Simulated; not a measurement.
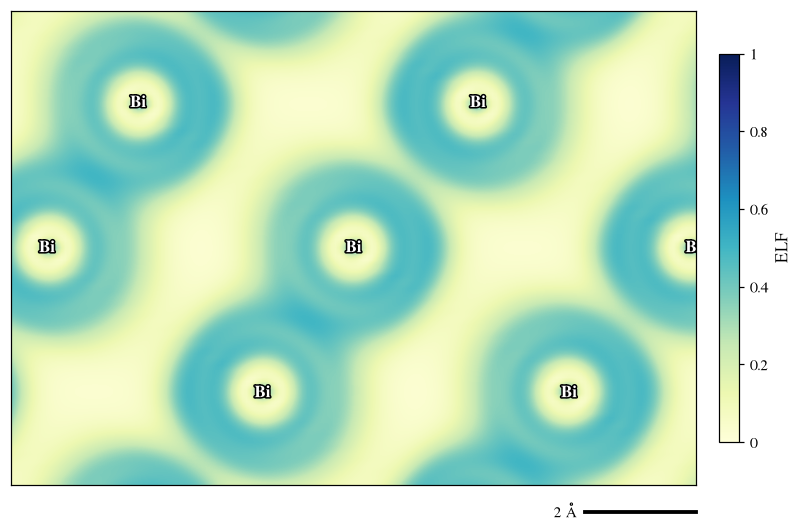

Bi. ELF on the (110) plane of the conventional cell.

Space group R-3m.

Method: DFT PBE+D3(BJ), scalar-relativistic, plane waves, PAW.

Core electrons are frozen (PAW), and the valence fields are smoothed inside the atomic spheres.

```xyz
6
Lattice="4.5326 0.0000 0.0000 -2.2663 3.9253 0.0000 0.0000 0.0000 11.6605" Properties=species:S:1:pos:R:3 pbc="T T T"
Bi    0.0000    0.0000    2.7649
Bi    2.2663    1.3084    6.6517
Bi    0.0000    2.6169   10.5385
Bi    2.2663    1.3084    1.1220
Bi    0.0000    2.6169    5.0088
Bi    0.0000    0.0000    8.8956
```

**What do the fields say about this system?**

The section cuts through Bi sites.
Bi–Bi (3.09 Å): the ELF is about 0.50 at the midpoint.
Bi–Bi (3.45 Å): the ELF is about 0.25 at the midpoint: no localised pair shows between them.

**Does the calculation give a band gap?**

It is gapless in this calculation (a metal or semimetal).

The PBE+D3(BJ) single point behind this (2 atoms in its input) took 13 s of wall time on one thread of Intel Xeon at 2.6 GHz (Ice Lake). The host was shared, so the time is rough. The program was a development build.
